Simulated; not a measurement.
Input

```
crystal:
  lattice:
    - [3.2961869271, 0.0, 0.0]
    - [0.0, 4.4391555608, 0.0]
    - [0.0, 0.0, 21.7461973993]
  atoms:
    - { symbol: P, position: [0.5, 0.9174951521, 0.2069327302] }
    - { symbol: P, position: [0.0, 0.5825048479, 0.2069327302] }
    - { symbol: P, position: [0.5, 0.0825048479, 0.3045635326] }
    - { symbol: P, position: [0.0, 0.4174951521, 0.3045635326] }
    - { symbol: P, position: [0.625, 0.2075048479, 0.4774673249] }
    - { symbol: P, position: [0.125, -0.1274854563, 0.4774673249] }
    - { symbol: P, position: [0.625, -0.6274854563, 0.5750981273] }
    - { symbol: P, position: [0.125, -0.2924951521, 0.5750981273] }
basis:
  ecutwfc: 420
kpoints:
  mp_grid: { grid: [8, 6, 1] }
hamiltonian:
  xc: pbe
  dispersion: d3bj
scf:
  occupations: { method: gaussian, width: 0.05 }
output:
  forces: true
  eigenvalues: true
  write_density: true
  write_potential: true
  elf: true
  volumetric_format: npy
efield:
  axis: 3
  dipole_correction: true
  ramp_width: 0.04
```

Launched as:

```sh
dft run input.yaml --threads 1 --pin off --max-ram 3072MiB --backend cpu --events-out ev --progress --plain --runs-dir out
```

All numbers below come from DFT PBE+D3(BJ), scalar-relativistic, plane waves, PAW.

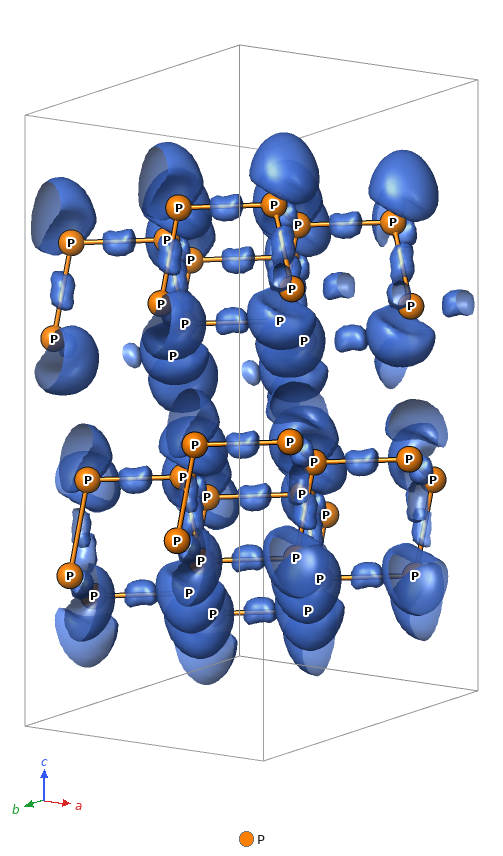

P (slab). Isosurface of the ELF at 0.85 (blue), seen at an oblique angle. Only the valence region is drawn (cores and ρ < 0.01 e/Å³ removed). Sticks mark near contacts.

In a PAW calculation such maps are meaningful between the atoms, not at the nuclei.

Describe the localisation domains.

At this value the surface marks out twelve regions between bonded P–P atoms (shared pairs) and eight lobes on P, pointing away from the bonds (lone pairs), counted in one cell of 8 atoms. Counts are for one cell; the picture repeats the cell along the surface.

Values along the shortest contacts:
P–P (2.22 Å): the ELF peaks at about 0.90 between the atoms, as expected for localised, covalent bonding.

Does the calculation make it a metal, or give it a gap?

It is gapped, with a Kohn–Sham gap of 0.52 eV on the k-point mesh, an upper bound to the gap of this method.

Run time: the PBE+D3(BJ) single point behind this (8 atoms in its input) took 31 s of wall time on one thread of Arm Neoverse V1, with a peak memory of 0.47 GiB. The host was shared, and the program was a development build.
